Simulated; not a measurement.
## Si3N4 (P6_3/m): Pb_Si, q = +1

Aim: the structure, spin and electronic states of Pb_Si in Si3N4 (P6_3/m) with charge +1. The model is a cell of 126 host atoms with 1 Si taken out and 1 Pb put in.

Main program and level: unnamed code; plane-wave PAW DFT, PBEsol; relaxation and single points of a defect supercell at fixed charge in a uniform background.

## (1) Starting point

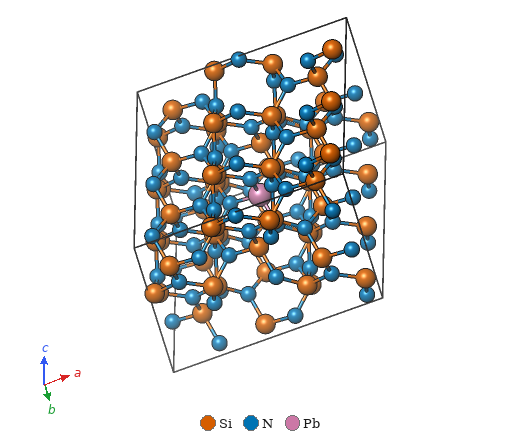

Start, viewed from a free direction; silicon orange, nitrogen blue, lead pink. Some periodic images of atoms are drawn too.

The cell holds 126 atoms: 53 Si, 72 N and 1 Pb. Its edges and angles: a = 13.206 Å, b = 13.206 Å, c = 8.731 Å, α = 90.0°, β = 90.0°, γ = 120.0°. It derives from Si3N4 (space group P6_3/m). Nearest the centre at fractional (0.353, 0.473, 0.583): Pb44 at 0.00 Å, N62 at 1.73 Å, N113 at 1.74 Å, N71 at 1.74 Å, N67 at 1.74 Å, Si86 at 2.91 Å, Si2 at 2.91 Å, Si56 at 3.00 Å. The cell carries charge +1.

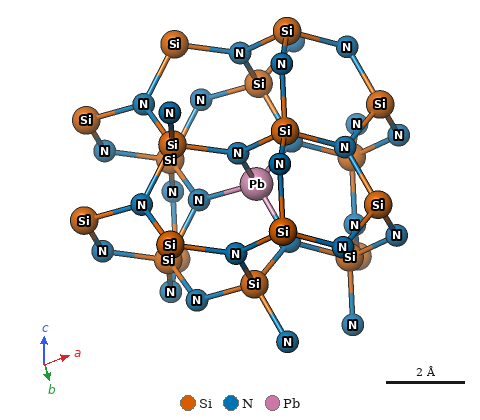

The atoms within 5 Å of the centre.

The host's dielectric constants go in as inputs: (4.29, 4.29, 4.37) for the electrons alone, (8.29, 8.29, 8.25) with the ions, from a response run on this crystal (DFPT, PBEsol) at that run's own cell.

The cell's shortest repeat is 8.7 Å.

The run is spin-polarised, with the moment locked to 1 μB.

## (2) Geometry, PBEsol

Random displacements of about 0.05 Å break the site symmetry at the start, so that the relaxation can reach a distorted minimum if there is one. Forces are taken at one point at (¼, ¼, ¼). The cell holds 1 electron fewer than the neutral one, with a uniform background that keeps it neutral on the whole. The electron count is odd, so at least one spin is unpaired; this run locks the moment at 1 μB.

Contents of qp1_M1.relax/input.yaml:

```yaml
crystal:
  lattice:
    - [11.43668588, 6.60297367, 0.0]
    - [-11.43668588, 6.60297367, 0.0]
    - [0.0, 0.0, 8.73076733]
  atoms:
    - { symbol: Si, position: [0.01950046, 0.80655545, 0.25] }
    - { symbol: Si, position: [0.3528338, 0.47322211, 0.25] }
    - { symbol: Si, position: [0.68616713, 0.13988878, 0.25] }
    - { symbol: Si, position: [0.21294502, 0.01950046, 0.08333333] }
    - { symbol: Si, position: [0.54627835, 0.68616713, 0.08333333] }
    - { symbol: Si, position: [0.87961168, 0.3528338, 0.08333333] }
    - { symbol: Si, position: [0.13988878, 0.45372165, 0.08333333] }
    - { symbol: Si, position: [0.47322211, 0.12038832, 0.08333333] }
    - { symbol: Si, position: [0.80655545, 0.78705498, 0.08333333] }
    - { symbol: Si, position: [0.19344455, 0.21294502, 0.25] }
    - { symbol: Si, position: [0.52677789, 0.87961168, 0.25] }
    - { symbol: Si, position: [0.86011122, 0.54627835, 0.25] }
    - { symbol: Si, position: [0.12038832, 0.6471662, 0.25] }
    - { symbol: Si, position: [0.45372165, 0.31383287, 0.25] }
    - { symbol: Si, position: [0.78705498, 0.98049954, 0.25] }
    - { symbol: Si, position: [0.31383287, 0.86011122, 0.08333333] }
    - { symbol: Si, position: [0.6471662, 0.52677789, 0.08333333] }
    - { symbol: Si, position: [0.98049954, 0.19344455, 0.08333333] }
    - { symbol: "N", position: [0.0, 0.66666667, 0.25] }
    - { symbol: "N", position: [0.33333333, 0.33333333, 0.25] }
    - { symbol: "N", position: [0.66666667, 0.0, 0.25] }
    - { symbol: "N", position: [0.0, 0.33333333, 0.08333333] }
    - { symbol: "N", position: [0.33333333, 0.0, 0.08333333] }
    - { symbol: "N", position: [0.66666667, 0.66666667, 0.08333333] }
    - { symbol: "N", position: [0.21345843, 0.45653274, 0.25] }
    - { symbol: "N", position: [0.54679176, 0.12319941, 0.25] }
    - { symbol: "N", position: [0.8801251, 0.78986608, 0.25] }
    - { symbol: "N", position: [0.09025902, 0.8801251, 0.08333333] }
    - { symbol: "N", position: [0.42359235, 0.54679176, 0.08333333] }
    - { symbol: "N", position: [0.75692569, 0.21345843, 0.08333333] }
    - { symbol: "N", position: [0.12319941, 0.57640765, 0.08333333] }
    - { symbol: "N", position: [0.45653274, 0.24307431, 0.08333333] }
    - { symbol: "N", position: [0.78986608, 0.90974098, 0.08333333] }
    - { symbol: "N", position: [0.21013392, 0.09025902, 0.25] }
    - { symbol: "N", position: [0.54346726, 0.75692569, 0.25] }
    - { symbol: "N", position: [0.87680059, 0.42359235, 0.25] }
    - { symbol: "N", position: [0.1198749, 0.21013392, 0.08333333] }
    - { symbol: "N", position: [0.45320824, 0.87680059, 0.08333333] }
    - { symbol: "N", position: [0.78654157, 0.54346726, 0.08333333] }
    - { symbol: "N", position: [0.24307431, 0.78654157, 0.25] }
    - { symbol: "N", position: [0.57640765, 0.45320824, 0.25] }
    - { symbol: "N", position: [0.90974098, 0.1198749, 0.25] }
    - { symbol: Si, position: [0.01950046, 0.80655545, 0.58333333] }
    - { symbol: Pb, position: [0.3528338, 0.47322211, 0.58333333] }
    - { symbol: Si, position: [0.68616713, 0.13988878, 0.58333333] }
    - { symbol: Si, position: [0.21294502, 0.01950046, 0.41666667] }
    - { symbol: Si, position: [0.54627835, 0.68616713, 0.41666667] }
    - { symbol: Si, position: [0.87961168, 0.3528338, 0.41666667] }
    - { symbol: Si, position: [0.13988878, 0.45372165, 0.41666667] }
    - { symbol: Si, position: [0.47322211, 0.12038832, 0.41666667] }
    - { symbol: Si, position: [0.80655545, 0.78705498, 0.41666667] }
    - { symbol: Si, position: [0.19344455, 0.21294502, 0.58333333] }
    - { symbol: Si, position: [0.52677789, 0.87961168, 0.58333333] }
    - { symbol: Si, position: [0.86011122, 0.54627835, 0.58333333] }
    - { symbol: Si, position: [0.12038832, 0.6471662, 0.58333333] }
    - { symbol: Si, position: [0.45372165, 0.31383287, 0.58333333] }
    - { symbol: Si, position: [0.78705498, 0.98049954, 0.58333333] }
    - { symbol: Si, position: [0.31383287, 0.86011122, 0.41666667] }
    - { symbol: Si, position: [0.6471662, 0.52677789, 0.41666667] }
    - { symbol: Si, position: [0.98049954, 0.19344455, 0.41666667] }
    - { symbol: "N", position: [0.0, 0.66666667, 0.58333333] }
    - { symbol: "N", position: [0.33333333, 0.33333333, 0.58333333] }
    - { symbol: "N", position: [0.66666667, 0.0, 0.58333333] }
    - { symbol: "N", position: [0.0, 0.33333333, 0.41666667] }
    - { symbol: "N", position: [0.33333333, 0.0, 0.41666667] }
    - { symbol: "N", position: [0.66666667, 0.66666667, 0.41666667] }
    - { symbol: "N", position: [0.21345843, 0.45653274, 0.58333333] }
    - { symbol: "N", position: [0.54679176, 0.12319941, 0.58333333] }
    - { symbol: "N", position: [0.8801251, 0.78986608, 0.58333333] }
    - { symbol: "N", position: [0.09025902, 0.8801251, 0.41666667] }
    - { symbol: "N", position: [0.42359235, 0.54679176, 0.41666667] }
    - { symbol: "N", position: [0.75692569, 0.21345843, 0.41666667] }
    - { symbol: "N", position: [0.12319941, 0.57640765, 0.41666667] }
    - { symbol: "N", position: [0.45653274, 0.24307431, 0.41666667] }
    - { symbol: "N", position: [0.78986608, 0.90974098, 0.41666667] }
    - { symbol: "N", position: [0.21013392, 0.09025902, 0.58333333] }
    - { symbol: "N", position: [0.54346726, 0.75692569, 0.58333333] }
    - { symbol: "N", position: [0.87680059, 0.42359235, 0.58333333] }
    - { symbol: "N", position: [0.1198749, 0.21013392, 0.41666667] }
    - { symbol: "N", position: [0.45320824, 0.87680059, 0.41666667] }
    - { symbol: "N", position: [0.78654157, 0.54346726, 0.41666667] }
    - { symbol: "N", position: [0.24307431, 0.78654157, 0.58333333] }
    - { symbol: "N", position: [0.57640765, 0.45320824, 0.58333333] }
    - { symbol: "N", position: [0.90974098, 0.1198749, 0.58333333] }
    - { symbol: Si, position: [0.01950046, 0.80655545, 0.91666667] }
    - { symbol: Si, position: [0.3528338, 0.47322211, 0.91666667] }
    - { symbol: Si, position: [0.68616713, 0.13988878, 0.91666667] }
    - { symbol: Si, position: [0.21294502, 0.01950046, 0.75] }
    - { symbol: Si, position: [0.54627835, 0.68616713, 0.75] }
    - { symbol: Si, position: [0.87961168, 0.3528338, 0.75] }
    - { symbol: Si, position: [0.13988878, 0.45372165, 0.75] }
    - { symbol: Si, position: [0.47322211, 0.12038832, 0.75] }
    - { symbol: Si, position: [0.80655545, 0.78705498, 0.75] }
    - { symbol: Si, position: [0.19344455, 0.21294502, 0.91666667] }
    - { symbol: Si, position: [0.52677789, 0.87961168, 0.91666667] }
    - { symbol: Si, position: [0.86011122, 0.54627835, 0.91666667] }
    - { symbol: Si, position: [0.12038832, 0.6471662, 0.91666667] }
    - { symbol: Si, position: [0.45372165, 0.31383287, 0.91666667] }
    - { symbol: Si, position: [0.78705498, 0.98049954, 0.91666667] }
    - { symbol: Si, position: [0.31383287, 0.86011122, 0.75] }
    - { symbol: Si, position: [0.6471662, 0.52677789, 0.75] }
    - { symbol: Si, position: [0.98049954, 0.19344455, 0.75] }
    - { symbol: "N", position: [0.0, 0.66666667, 0.91666667] }
    - { symbol: "N", position: [0.33333333, 0.33333333, 0.91666667] }
    - { symbol: "N", position: [0.66666667, 0.0, 0.91666667] }
    - { symbol: "N", position: [0.0, 0.33333333, 0.75] }
    - { symbol: "N", position: [0.33333333, 0.0, 0.75] }
    - { symbol: "N", position: [0.66666667, 0.66666667, 0.75] }
    - { symbol: "N", position: [0.21345843, 0.45653274, 0.91666667] }
    - { symbol: "N", position: [0.54679176, 0.12319941, 0.91666667] }
    - { symbol: "N", position: [0.8801251, 0.78986608, 0.91666667] }
    - { symbol: "N", position: [0.09025902, 0.8801251, 0.75] }
    - { symbol: "N", position: [0.42359235, 0.54679176, 0.75] }
    - { symbol: "N", position: [0.75692569, 0.21345843, 0.75] }
    - { symbol: "N", position: [0.12319941, 0.57640765, 0.75] }
    - { symbol: "N", position: [0.45653274, 0.24307431, 0.75] }
    - { symbol: "N", position: [0.78986608, 0.90974098, 0.75] }
    - { symbol: "N", position: [0.21013392, 0.09025902, 0.91666667] }
    - { symbol: "N", position: [0.54346726, 0.75692569, 0.91666667] }
    - { symbol: "N", position: [0.87680059, 0.42359235, 0.91666667] }
    - { symbol: "N", position: [0.1198749, 0.21013392, 0.75] }
    - { symbol: "N", position: [0.45320824, 0.87680059, 0.75] }
    - { symbol: "N", position: [0.78654157, 0.54346726, 0.75] }
    - { symbol: "N", position: [0.24307431, 0.78654157, 0.91666667] }
    - { symbol: "N", position: [0.57640765, 0.45320824, 0.91666667] }
    - { symbol: "N", position: [0.90974098, 0.1198749, 0.91666667] }
  host:
    repeats: [1, 1, 3]
    atoms:
      - { symbol: Si, position: [0.01950046, 0.80655545, 0.75] }
      - { symbol: Si, position: [0.3528338, 0.47322211, 0.75] }
      # ... 40 more atoms of the perfect host
total_charge: 1
basis:
  ecutwfc: 420
  xc_grid: 2
hamiltonian:
  xc: pbesol
  pseudopotentials: { kind: paw, paw: { folder: soft_1 }, xc_functional: pbe }
kpoints:
  mp_grid: { grid: [1, 1, 1], shift: [0.25, 0.25, 0.25] }
magnetization:
  spin_polarized: true
  initial_magnetization: 1
  spin_locking: { lock_magnetization: hard }
scf:
  occupations: { method: fixed }
  max_iter: 100
output:
  forces: true
  charged_corrections:
    epsilon: [4.29, 4.29, 4.37]
    static_epsilon: [8.29, 8.29, 8.25]
    defect_position: [0.352834, 0.473222, 0.583333]
relax:
  f_tol: 0.02
  max_steps: 80
  random_displacement: { amplitude: 0.05, seed: 5518 }
checkpoint:
  write: "../qp1_M1.relax.run"
  compress: false
  write_wavefunctions: true
  write_every: 100000
```

The run is started by

```sh
> dft run input.yaml --threads 4 --pin off --max-ram 15073MiB --backend cpu --events-out ev --progress --plain --runs-dir out
```

Numbers of over 12 decimals in the logs are rounded to 6 here.

The program printed:

```text
[... repeated set-up lines and file paths are left out, and long positions are rounded to six places ...]
Engine: dft, x86_64-unknown-linux-gnu
Pseudopotentials: kind: paw
Pseudopotential: Si, paw, valence charge 4, recommended cutoff 420 eV (normal), soft_1/Si.paw
Pseudopotential: N, paw, valence charge 5, recommended cutoff 420 eV (normal), soft_1/N.paw
Pseudopotential: Pb, paw, valence charge 14, recommended cutoff 420 eV (normal), soft_1/Pb.paw
Functional definition: PBEsol
  exchange = pbesol_x
  correlation = pbesol_c
Crystal: 126 atoms, lattice volume = 1318.628 Å³
Basis set: ecut = 420 eV, 25805 PW (Γ), exchange–correlation on 180×180×120 points (8 copies of the dense FFT grid, shifted against one another)
Bands: 419, of which v1, the nominal top of the filled ones, is band 293 counted from 1 (292 counted from 0)
Symmetry: 1 space group operations
k-points: 1
Non-local potential: Si, projectors of the file, l = 0: 2, l = 1: 2, l = 2: 1
Non-local potential: N, projectors of the file, l = 0: 2, l = 1: 2, l = 2: 1
Non-local potential: Pb, projectors of the file, l = 0: 2, l = 1: 2, l = 2: 2, l = 3: 1
PAW form: soft (Blöchl's): semilocal exchange-correlation on the pseudo side does not see the compensation charge
PAW frozen core: Si, regenerated for the run's functional, and the local potential with it (the file was generated under x = pbe(κ = 0.804, μ = 0.219515), c = pbe(β = 0.066725))
PAW frozen core: N, regenerated for the run's functional, and the local potential with it (the file was generated under x = pbe(κ = 0.804, μ = 0.219515), c = pbe(β = 0.066725))
PAW frozen core: Pb, regenerated for the run's functional, and the local potential with it (the file was generated under x = pbe(κ = 0.804, μ = 0.219515), c = pbe(β = 0.066725))
PAW one-centre angular grid: Si, 110 points (default); XC on 64 Gauss nodes
PAW one-centre angular grid: N, 110 points (default); XC on 64 Gauss nodes
PAW one-centre angular grid: Pb, 590 points (default); XC on 64 Gauss nodes
Initial density: superposition of atomic densities (chi_scale 0.1, normalization cell, long waves kept (reshape's long-wave potential 0.16 eV rms))
Starting moments: Σ|m| = 1 μB on 126 of 126 sites
Initial wavefunctions: pseudopotential atomic-orbital guess
Functional: x = pbesol(κ = 0.804, μ = 0.123457), c = pbesol(β = 0.046)
SCF iter   1: F=—  HF=-72188.397885 eV  |F-HF|=—  |Δ(HF+E_count)|=         —  Δρ=7.55e-2 (↑7.55e-2 ↓7.50e-2)  dr2=3.14e2  dr2_m=1.04e-1  M=1.000 μB ∫|m|=1.036 μB  β_m=0.30  ethr=3.10e-3  ⟨swp⟩=7.0  Hψ=3524  notcnv=0  defer=242
preconditioner: auto → Resta (q_TF=auto, 2.383 Å⁻¹)  ε∞=3.6  [insulator: Δε(μ)=0.074 eV  Ē_g=15.483 eV  n_scr=282 (ndim 8)  ℏωp=24.7 eV  f_vac=0.010  ε∞_Penn≈3.6]
spin=Collinear: Resta preconditioning applied to the charge; magnetization (m = ρ↑ − ρ↓) channel mixes plain (no charge-response kernel on spin).
SCF iter   2: F=—  HF=-72112.212832 eV  |F-HF|=—  |Δ(HF+E_count)|=    7.62e1  Δρ=3.85e-2 (↑3.85e-2 ↓3.84e-2)  dr2=7.96e1  dr2_m=5.31e-2  M=1.000 μB ∫|m|=1.043 μB  β_m=0.44  ethr=3.10e-3  ⟨swp⟩=4.0  Hψ=1823  notcnv=0  defer=245
SCF iter   3: F=—  HF=-72090.063495 eV  |F-HF|=—  |Δ(HF+E_count)|=    2.21e1  Δρ=1.65e-2 (↑1.43e-2 ↓1.65e-2)  dr2=9.32e0  dr2_m=1.39e-1  M=1.000 μB ∫|m|=1.109 μB  β_m=0.55  ethr=3.10e-3  ⟨swp⟩=6.0  Hψ=1429  notcnv=0  defer=246
SCF iter   4: F=—  HF=-72089.199919 eV  |F-HF|=—  |Δ(HF+E_count)|=   8.64e-1  Δρ=1.01e-2 (↑7.17e-3 ↓1.01e-2)  dr2=4.00e0  dr2_m=1.06e-1  M=1.000 μB ∫|m|=1.233 μB  β_m=0.59  ethr=1.59e-3  ⟨swp⟩=5.5  Hψ=1407  notcnv=0  defer=247
SCF iter   5: F=—  HF=-72088.980998 eV  |F-HF|=—  |Δ(HF+E_count)|=   2.19e-1  Δρ=7.07e-3 (↑2.01e-3 ↓7.07e-3)  dr2=2.07e0  dr2_m=1.13e-1  M=1.000 μB ∫|m|=1.194 μB  β_m=0.47  ethr=6.83e-4  ⟨swp⟩=4.5  Hψ=1140  notcnv=0  defer=249
[...]
Magnetization: 1.0000 μB (293.0000 up, 292.0000 down)
Absolute magnetization: 1.0856 μB (∫|ρ↑−ρ↓|, with the PAW one-centre terms)
Spin contamination: 0.0003 ħ² per cell (⟨S²⟩ above its minimum at these occupations)
Per-site moments (μB) at R_I (Å): [(-7.66155501500804e-5, 0.712425), (-6.430671712742117e-5, 0.694635), (-7.838179833847101e-5, 0.710704), [... 123 left out ...]
Free energy (F): -72101.084960 eV
Harris-Foulkes:  -72101.084960 eV  (|F-HF|=7.17e-9)
Internal energy: -72101.084960 eV  (E = F + TS)
E sigma→0 (E₀):  -72101.084960 eV
Fermi energy:    8.022216 (↑ 8.012447, ↓ 8.022216) eV
--- Per-component energies (eV) ---
  E_band       = 485.595711
  E_kinetic    = 12208.527673
  E_local      = -19486.743501  (includes V_loc(G=0)·N_el)
  E_nonlocal   = 3968.780434
  E_hartree    = 6946.513214
  E_xc         = -7513.353257
  E_vxc        = -8210.956160  (∫ρ·V_xc dr)
  E_paw        = -45553.684746  (= ΣΔE_a)
  E_vpaw       = -1887.106599  (= ΣTr[D̂ρ^β])
  E_aug_tail   = 0.064703  (compensation charges beyond the density's cutoff)
  E_ewald      = -22674.947482
  E_core_change = 3.758002  (= ΣΔE_core)
  E_smearing   = -0.000000  (= −TS)
  E_closure    = -0.000000  (closes the sum)
  E_deformation_potential = 16.461707  (in the stress; not in F)
  Σ components = -72101.084960   (vs F -72101.084960, Δ=0.00e0)
--- Forces (eV/Å), atoms counted from 1 ---
  atom   1  Si     0.00046390     0.01163100    -0.00241353
  atom   2  Si    -0.00152263     0.00042466     0.00720317
  [... 41 atoms left out ...]
  atom  44  Pb     0.01122444     0.00995740     0.00544808
  [... 2 atoms left out ...]
  atom  47  Si    -0.00863607    -0.00446659     0.00900020
  [... 4 atoms left out ...]
  atom  52  Si     0.00525175    -0.00985023    -0.00054646
  [... 3 atoms left out ...]
  atom  56  Si     0.00242122    -0.00947314    -0.00283968
  [... 5 atoms left out ...]
  atom  62  N     -0.00242249     0.00294181    -0.00026595
  [... 4 atoms left out ...]
  atom  67  N     -0.01030260     0.00206466    -0.00042932
  [... 3 atoms left out ...]
  atom  71  N     -0.00040597     0.00071646     0.00190842
  [... 14 atoms left out ...]
  atom  86  Si    -0.00385050     0.00152188    -0.01142140
  [... 26 atoms left out ...]
  atom 113  N     -0.00059494     0.00043901    -0.00378026
  [... 13 atoms left out ...]
  max |Σ_I F_I| component: 1.61e-5 eV/Å
--- Charged-cell corrections in eV (Makov–Payne, q = +1.000 e, ε = [8.290, 8.290, 8.250]) ---
  F (periodic)     = -72101.084960  (uncorrected; the corrections below are reported, never added to it)
  E_corr1          = +0.218289  (monopole, q²α_M/2ε̄L, of the cell on which ε is isotropic)
  F Makov-Payne    = -72100.866671  (F + E_corr1; no measured alignment; for a localised charge, not one spread in a band: unchecked)
  no potential alignment in this run, which stands beside a crystal: run the host's input off dft write-host-input, and read the two finished runs by dft place-levels (neither reads a slab, a wire or a sheet, whose cell leaves a vacuum)
--- Band table (eV) ---
  k-point 0 ↑: bands = ["-9.7174", "-9.5578", "-9.5484", "-9.2691", [... 411 left out ...] "17.3213", "17.3408", "17.3896", "17.4086"]
  k-point 0 ↓: bands = ["-9.7059", "-9.5459", "-9.5362", "-9.2602", [... 411 left out ...] "17.3267", "17.3469", "17.3959", "17.4141"]
--- Relaxed structure (6 steps of the walk, 6 accepted, 0 SCFs on fresh bases) ---
  F+E_penalty+E_count = -72101.08496019 eV   max|allowed force component| = 1.325e-2 eV/Å
  atoms:
    - { symbol: Si, position: [0.019205, 0.805701, 0.249124] }
    - { symbol: Si, position: [0.352055, 0.475652, 0.243999] }
    [... 41 atoms left out ...]
    - { symbol: Pb, position: [0.360571, 0.474080, 0.583869] }
    [... 2 atoms left out ...]
    - { symbol: Si, position: [0.556196, 0.696091, 0.411826] }
    [... 4 atoms left out ...]
    - { symbol: Si, position: [0.185802, 0.200183, 0.583843] }
    [... 3 atoms left out ...]
    - { symbol: Si, position: [0.458241, 0.306973, 0.583845] }
    [... 5 atoms left out ...]
    - { symbol: N, position: [0.328846, 0.305773, 0.583736] }
    [... 4 atoms left out ...]
    - { symbol: N, position: [0.193472, 0.450294, 0.583872] }
    [... 3 atoms left out ...]
    - { symbol: N, position: [0.435647, 0.562075, 0.387716] }
    [... 14 atoms left out ...]
    - { symbol: Si, position: [0.352015, 0.475678, 0.923557] }
    [... 26 atoms left out ...]
    - { symbol: N, position: [0.435548, 0.562173, 0.779909] }
    [... 13 atoms left out ...]
[key lines of the parts left out:]
SCF converged after 9 iterations
```

Wall time 5.2 min (4 threads of Intel Xeon Platinum 8559C (Emerald Rapids), shared host); peak memory 5.7 GiB; 20 min of CPU time.

(Part 1 of 2 ends here.)

[Logs are printed without paths, hosts, clocks, repeated set-up lines and the standing remarks that a program may print on its own settings, such as how far it seeks lower states.]

[Hosts, paths, dates, database ids (printed as entryN), source tags and the programs' standing remarks are cut or masked in the printed files.]

[A defect's name tells the site on which it was built; relaxed atoms can leave that site.]

[For some hosts the program warned that the k-mesh of the response run may be too coarse for force constants and the static dielectric constant; such warnings are not shown here.]
